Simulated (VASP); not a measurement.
# BiPd: electron bands, by element

Sobolevskite (BiPd), hexagonal, space group P6₃/mmc (No. 194), a = 4.286 Å and c = 5.765 Å. Computed with LDA in VASP (8 × 8 × 6 k-points). The size of the dots shows how much of each state lies on each element, as shares of the weight projected on atoms.

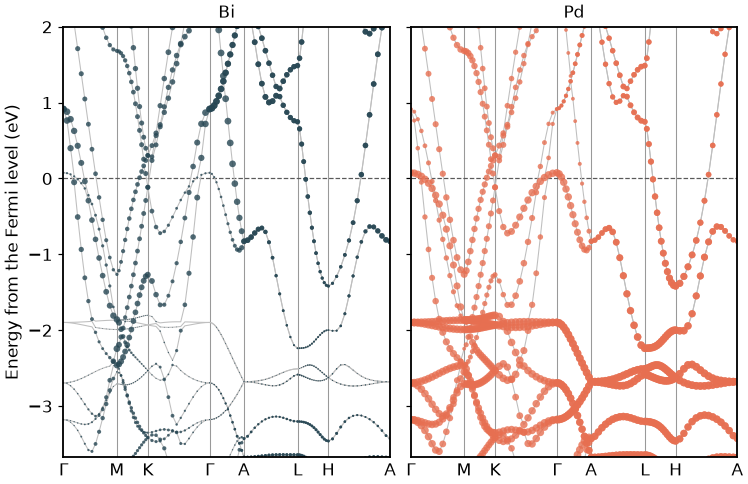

Within 0.3 eV of the Fermi level the states on these lines have 68 % of their weight on Pd and 32 % on Bi. Spin–orbit coupling is left out; with Bi in the crystal it would split and shift some of these bands, gaps included.

Run time: 2 min on 4 MPI ranks of AMD EPYC 7R43 (Zen 3), shared host (VASP, SCF and bands, LDA, BiPd, 4 atoms, k-mesh 8×8×6, cutoff 400 eV).
